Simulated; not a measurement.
# Charge state +1 of Ru_Al in AlN (P6_3mc), part 2 of 2

One charge state (+1) of a substitutional impurity in AlN (P6_3mc), run in a cell of 72 host atoms with 1 Al taken out and 1 Ru put in.

Plane-wave PAW DFT, r2SCAN; relaxation and single points of a defect supercell at fixed charge in a uniform background.

So far: The structure; Geometry, r2SCAN.

### Step 2. Geometry, r2SCAN (continued)

Level of this step: plane-wave PAW DFT, r2SCAN; relaxation of all atoms of a defect supercell at fixed charge in a uniform background; PAW set soft_1.

Relaxation path:

```
step  energy less that of the first step (eV)  largest force component (eV/Å)
   1                                   0.0000                          3.3543
   2                                  -2.0720                          1.3210
   3                                  -2.6396                          1.1583
   4                                  -2.7947                          0.3013
   5                                  -2.8066                          0.1670
   6                                  -2.7685                          0.6465
   7                                  -2.8091                          0.2166
   8                                  -2.8102                          0.0964
   9                                  -2.8100                          0.1310
  10                                  -2.8123                          0.0087
```

Relaxation steps 6, 9 were tried and not accepted.

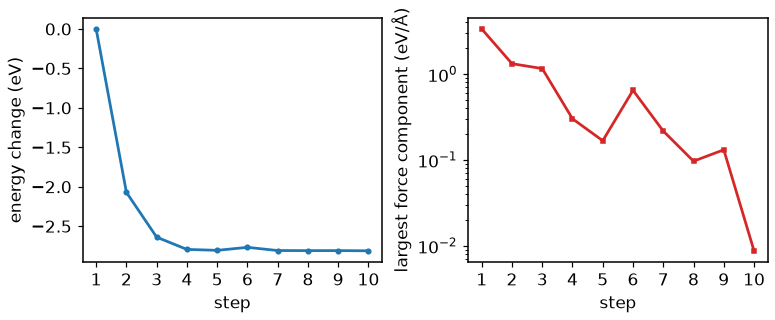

Energy and largest force along the relaxation.

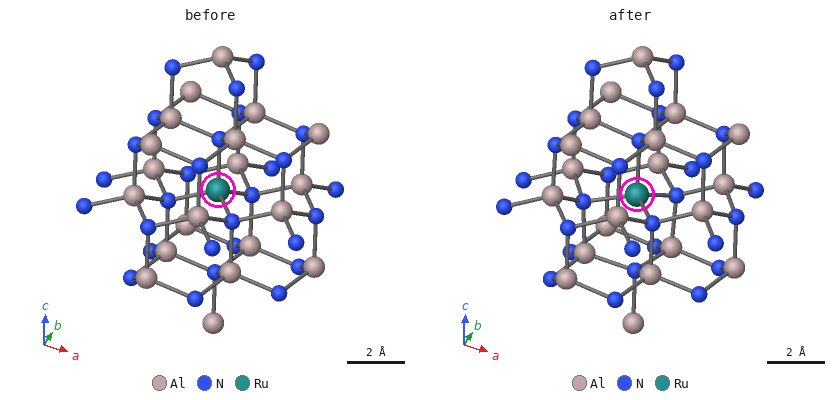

Before and after: the atoms that start within 5 Å of the centre. Ru34, which moves most, is ringed if it is among them.

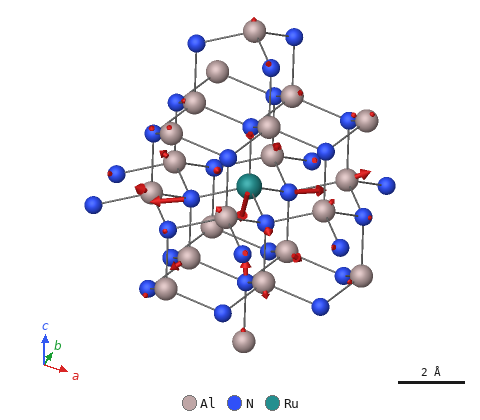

Displacements in the relaxation from the typed sites near the centre, exaggerated, the mean shift taken out; the longest in the cell stands for 0.21 Å.

The atoms that moved most (Å, from the sites as typed, ahead of the random displacement, the mean shift of all atoms taken out):

```
atom      dx      dy      dz  length
Ru34  -0.092   0.055  -0.185   0.213
 N43   0.064   0.162  -0.010   0.174
 N11  -0.107  -0.136  -0.012   0.173
 N36  -0.013   0.007   0.088   0.090
Al66   0.067   0.042   0.038   0.088
 Al2  -0.003  -0.079   0.037   0.087
 Al9  -0.041  -0.038  -0.039   0.069
Al41   0.012   0.055  -0.039   0.069
```

The largest force component ends at 0.0087 eV/Å, within the tolerance of 0.02 eV/Å. The energy fell by 2.81 eV, counted from the randomly displaced start.

Neighbours of Ru34 at the end:

```
atom  distance (Å)
 N43         1.952
 N11         1.954
 N35         1.998
 N40         2.044
 N36         2.807
Al41         2.953
 Al9         2.955
Al33         3.030
Al42         3.071
Al10         3.072
```

### Step 3. Levels and charges at this geometry

Defect states can disperse in a cell of this size, so the energy is taken again at a 2×2×2 shifted mesh, on the relaxed structure. This run also reports how far each state near the gap is spread, and the spin density at the nuclei.

The sampling is now a 2×2×2 shifted mesh.

qp1_M2.point/input.yaml reads:

```yaml
crystal:
  checkpoint: "../qp1_M2.relax.run"
  host: checkpoint
total_charge: 1
basis:
  ecutwfc: 500
  xc_grid: 2
hamiltonian:
  xc: r2scan
  pseudopotentials: { kind: paw, paw: { folder: soft_1 } }
kpoints:
  mp_grid: { grid: [2, 2, 2], shift: [0.5, 0.5, 0.5] }
magnetization:
  spin_polarized: true
  initial_magnetization: 2
  spin_locking: { lock_magnetization: hard }
scf:
  occupations: { method: fermi_dirac, width: 0.01 }
  max_iter: 80
output:
  forces: true
  eigenvalues: true
  charged_corrections:
    epsilon: [4.49, 4.49, 4.72]
    static_epsilon: [8.15, 8.15, 9.65]
    defect_position: [0.444444, 0.555556, 0.499602]
  eigenstates: { localisation: true }
  populations: true
  efg: {}
checkpoint:
  read: "../qp1_M2.relax.run"
  write: "../qp1_M2.point.run"
  compress: false
  write_wavefunctions: false
  write_every: 100000
```

The run is started by

```console
$ dft run input.yaml --threads 4 --pin off --max-ram 15073MiB --backend cpu --events-out ev --progress --plain --runs-dir out
```

Numbers of over 12 decimals in the logs are rounded to 6 here.

Log:

```text
[...]
crystal.checkpoint: the structure is that of <dir>, a `relax` run, at its step 10: its result, under r2scan at a charge of 1 e; 72 atoms read, 1 with a starting moment; crystal.structure_sha256 for this input is
Ru: output.efg is read without spin–orbit coupling, which moves field gradients at and beside such atoms by some per cent and up to a factor of two; PAW files take it under magnetization.noncollinear and magnetization.spin_orbit
[...]
Crystal: 72 atoms, lattice volume = 748.907 Å³
Basis set: ecut = 500 eV, 18913 PW (Γ), exchange–correlation on 144×144×150 points (8 copies of the dense FFT grid, shifted against one another)
Bands: 223, of which v1, the nominal top of the filled ones, is band 150 counted from 1 (149 counted from 0)
Symmetry: 1 space group operations
[...]
k-points: 4 of 8 (time reversal used)
[...]
Stability of the state it starts from, as read at its close in the collinear treatment: not read, because the mixer in use, unlike msr1, does not test its closes by its own steps (another_mixer); its run was given moments
Starting moments: Σ|m| = 2 μB on 1 of 72 sites; this step starts from the density that it was given
[...]
SCF iter   9: F=-38777.919504 eV  HF=-38777.919504 eV  |F-HF|=2.30e-9  |Δ(HF+E_count)|=   9.88e-8  Δρ=1.41e-6 (↑1.38e-6 ↓1.41e-6)  dr2=3.00e-8  dr2_τ=4.68e-10  dr2_m=1.30e-9  M=2.000 μB ∫|m|=2.200 μB  ethr=3.33e-11  ⟨swp⟩=8.5  Hψ=6354  notcnv=0
SCF 1 converged in 9 iterations: F = -38777.919504 eV  dr2 = 3.00e-8
[...]
this state was not tested for a lower state beside it, because the mixer in use, unlike msr1, does not test its closes by its own steps (another_mixer; see scf.mixing.algorithm and scf.lower_state_search)
SCF converged after 9 iterations
Magnetization: 2.0000 μB (151.0000 up, 149.0000 down)
Absolute magnetization: 2.2035 μB (∫|ρ↑−ρ↓|, with the PAW one-centre terms)
[...]
Per-site moments (μB) at R_I (Å): [(3.11728779284877e-5, 0.777361), (0.00274992, 0.764186), (0.000750734, 0.774304), [... 69 left out ...]
Free energy (F): -38777.919504 eV
[...]
Internal energy: -38777.919504 eV  (E = F + TS)
E sigma→0 (E₀):  -38777.919504 eV
Fermi energy:    9.079144 (↑ 9.383264, ↓ 8.722571) eV
[...]
--- Forces (eV/Å), atoms counted from 1 ---
  atom   1  Al     0.03373547    -0.01848859    -0.02343320
  atom   2  Al     0.04056850    -0.01411442     0.01836275
  [... 8 atoms left out ...]
  atom  11  N     -0.04408290     0.01024424    -0.05230033
  [... 1 atom left out ...]
  atom  13  Al     0.02416532    -0.01096308    -0.01457347
  [... 19 atoms left out ...]
  atom  33  Al     0.02932870    -0.02004741    -0.00838285
  atom  34  Ru    -0.00657958    -0.00605634     0.04592775
  atom  35  N      0.05772226    -0.03008518     0.00338480
  atom  36  N     -0.04047957     0.02780179     0.03178694
  atom  37  Al     0.03014491    -0.01909871    -0.02657389
  [... 2 atoms left out ...]
  atom  40  N     -0.03307435     0.01193851     0.01042223
  [... 2 atoms left out ...]
  atom  43  N     -0.03938834     0.03778267    -0.06387893
  [... 1 atom left out ...]
  atom  45  Al     0.01952257    -0.01305099    -0.01441327
  [... 27 atoms left out ...]
  max |Σ_I F_I| component: 2.32e-2 eV/Å
--- PAW observables at the nuclei: V_zz in 10²¹ V/m², potentials from the cell's mean, atoms counted from 1 ---
  [... 20 lines on atoms farther from the defect left out ...]
  atom  11  N  V_zz =    +2.311137   η = 0.9842   by run symmetry: allowed
            electrostatic potential = -516.141531 V   contact ρ = 1412.263926 e/Å³   contact ρ_s (e/Å³): all electrons +0.330981, valence +0.521015
  [... 2 lines on atoms farther from the defect left out ...]
  atom  13  Al V_zz =    -0.838694   η = 0.7956   by run symmetry: allowed
[...]
atom  33  Al V_zz =    +1.293587   η = 0.6036   by run symmetry: allowed
[...]
atom  34  Ru V_zz =   +17.585555   η = 0.2462   by run symmetry: allowed
[...]
atom  35  N  V_zz =    +5.711109   η = 0.2616   by run symmetry: allowed
[...]
atom  36  N  V_zz =    +1.882811   η = 0.1355   by run symmetry: allowed
[...]
atom  37  Al V_zz =    -0.738221   η = 0.8643   by run symmetry: allowed
[...]
atom  40  N  V_zz =    +5.172434   η = 0.2808   by run symmetry: allowed
[...]
atom  43  N  V_zz =    -2.274533   η = 0.9889   by run symmetry: allowed
[...]
atom  45  Al V_zz =    -0.836187   η = 0.7917   by run symmetry: allowed
[...]
F Makov-Payne    = n/a  (the rows are of the electrons' constant alone; dft place-levels tells what screens the charge)
[...]
--- Band table (eV; the first three rows and the last of 8) ---
[...]
[... further k-points left out ...]
--- Löwdin populations: 72 sites ---
  site symbol       q [e]    m [muB]
     0     Al      1.8519     0.0000
     1     Al      1.8693     0.0089
  [... 8 atoms left out ...]
    10      N      5.9263     0.2007
  [... 1 atom left out ...]
    12     Al      1.8695     0.0050
  [... 19 atoms left out ...]
    32     Al      1.8733    -0.0007
    33     Ru     14.8401     1.3637
    34      N      5.8775     0.0336
    35      N      6.0407    -0.0046
    36     Al      1.8672     0.0011
  [... 2 atoms left out ...]
    39      N      5.8898     0.0302
  [... 2 atoms left out ...]
    42      N      5.9258     0.2020
  [... 1 atom left out ...]
    44     Al      1.8695     0.0051
  [... 27 atoms left out ...]
  spilling = 0.008075 (of n_electrons = 300.000000)
```

It took 3.5 min on 4 threads of Arm Neoverse V1, shared host; peak memory 4.7 GiB; 14 min of CPU time.

Under r2SCAN at a 2×2×2 shifted mesh the largest force component on this structure is 0.06 eV/Å.

From eigenstates.tsv, first k-point; energies on the run's zero. The participation number counts the atoms that a state is spread over, of 72; bands count from 0.

```
spin  band  energy (eV)  occupation  participation  largest share on  share
down   143        6.595        1.00           39.0               N39   0.06
down   144        6.730        1.00           41.2               N36   0.05
down   145        6.770        1.00           38.3               N23   0.05
down   146        6.824        1.00           37.0               N56   0.05
down   147        6.928        1.00           40.4               N55   0.04
down   148        8.386        1.00            2.7              Ru34   0.59
down   149        9.062        0.00            2.4              Ru34   0.63
down   150       10.050        0.00            3.9              Ru34   0.47
down   151       10.347        0.00            3.3              Ru34   0.53
down   152       10.506        0.00            3.6              Ru34   0.49
down   153       13.173        0.00           65.4               Al1   0.03
  up   145        6.764        1.00           37.3               N23   0.05
  up   146        6.809        1.00           36.5               N27   0.05
  up   147        6.899        1.00           41.0               N24   0.04
  up   148        7.404        1.00            5.1              Ru34   0.41
  up   149        7.887        1.00            3.3              Ru34   0.53
  up   150        8.811        1.00            3.9              Ru34   0.46
  up   151        9.690        0.00            4.0              Ru34   0.46
  up   152       10.101        0.00            4.0              Ru34   0.46
  up   153       13.155        0.00           65.2               Al1   0.02
  up   154       13.219        0.00           62.8              Al38   0.03
  up   155       13.265        0.00           64.3               N40   0.03
```

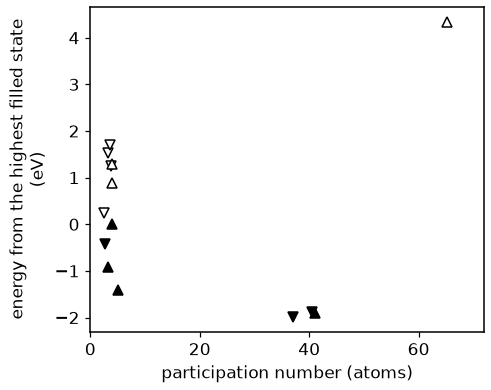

States next to the filling edge at the first k-point: energy against spread. Filled marks are occupied, open marks empty; triangles up and down are the spins.

Under r2SCAN at the first k-point of a 2×2×2 shifted mesh, the highest filled state is spin up, spread over 4 of 72 atoms, and the lowest empty one, 0.25 eV above it, is spin down, spread over 2 of 72 atoms.

Valence electrons by atom (Löwdin), nearest atoms first, with the excess over far atoms of the same element, which can also hold differences between inequivalent host sites (the log counts sites from 0):

```
atom  distance from the centre (Å)  electrons  excess
Ru34                          0.21     14.840       -
 N40                          1.86      5.890  -0.173
 N35                          1.95      5.877  -0.185
 N11                          2.04      5.926  -0.136
 N43                          2.05      5.926  -0.137
 N36                          2.99      6.041  -0.022
Al37                          3.06      1.867   0.012
Al13                          3.08      1.870   0.014
```

The largest moments in the atoms' spheres: Ru34 0.98, N43 0.13, N11 0.13, N35 0.03, N40 0.03, N51 0.02 μB.

Isotropic hyperfine couplings from the contact spin densities (Fermi contact term with core polarisation, no dipolar part), the largest:

```
atom  isotope  distance from the centre (Å)  contact spin density (e/Å³)  A (MHz)
Ru34    101Ru                          0.21                        -3.61     61.6
Al58     27Al                          3.12                        0.177     15.3
Al26     27Al                          3.12                        0.177     15.3
Al45     27Al                          3.08                       0.0993      8.6
Al13     27Al                          3.08                       0.0974      8.4
Al41     27Al                          3.13                       0.0942      8.1
 Al9     27Al                          3.13                       0.0919      7.9
 N11      14N                          2.04                        0.331      7.9
 N43      14N                          2.05                        0.330      7.9
Al10     27Al                          3.15                       0.0792      6.8
```

From the caveats of place-levels on the r2SCAN run of this state at a 2×2×2 shifted mesh, each cut to its opening words:

- charge +1 (2 μB): its displacements don't fall off away from the defect: farther atoms stand 0.011 Å off the host's places
- charge +1 (2 μB): its moments are held at its close (magnetization.spin_locking), by a field of 0.018 eV a Bohr magneton, and its energy and levels are of the state that this [...]
- charge +1 (2 μB): flagged: stability check not made

### Step 4. Summary of results

```json
{
  "charge": "+1",
  "total moment": "2.00 μB, locked in the input",
  "energy over the lowest state of this charge, uncorrected": "0.78 eV",
  "energy gained in the first finished relaxation of this state as set up": "2.81 eV, from the randomly displaced start",
  "largest displacement from the ideal sites": "0.21 Å",
  "neighbours of Ru34": "N 1.95, N 1.95, N 2.00, N 2.04, N 2.81, Al 2.95, Al 2.95 Å",
  "correction by place-levels, image charge and alignment (r2SCAN)": "0.52 eV",
  "move of Ru34 off its site": "0.21 Å",
  "highest filled state at the first k-point": "spin up, spread over 4 of 72 atoms",
  "lowest empty state at the first k-point": "0.25 eV above it, spin down, spread over 2 of 72 atoms",
  "largest moment in an atom's sphere": "0.98 μB on Ru34",
  "largest contact hyperfine coupling": "62 MHz (101Ru, Ru34)"
}
```

**Reading.** At charge +1 the cell relaxes by 2.81 eV from its start (a figure that depends in part on that start) in its first finished relaxation; after the last one (r2SCAN) atoms stand up to 0.21 Å from the ideal sites; at the first k-point the highest filled state is spread over 4 of 72 atoms and the lowest empty one lies 0.25 eV above it. place-levels (r2SCAN) holds charge +1 at 0 μB (lowest), 2 μB (0.79 eV over the lowest) and 4 μB (1.18 eV over the lowest), and puts (+2/+1) at 0.45 eV and (+1/0) at 2.35 eV above the valence top, with a gap of 4.88 eV. Another run of this charge, with another spin or start, lies 0.78 eV lower under r2SCAN at a 2×2×2 shifted mesh, so this is not the ground state. The energy fell by 2.812 eV from the randomly displaced start; against the sites as typed, Ru34 ends farthest off, by 0.21 Å, once the mean shift is taken out. Keep in mind: r2SCAN makes the gap too small and tends to spread out bound carriers; spin–orbit coupling, which can matter with heavy atoms, is left out.

[Logs are printed without paths, hosts, clocks, repeated set-up lines and the standing remarks that a program may print on its own settings, such as how far it seeks lower states.]

[Hosts, paths, dates, database ids (printed as entryN), source tags and the programs' standing remarks are cut or masked in the printed files.]

[A defect's name tells the site on which it was built; relaxed atoms can leave that site.]

[For some hosts the program warned that the k-mesh of the response run may be too coarse for force constants and the static dielectric constant; such warnings are not shown here.]
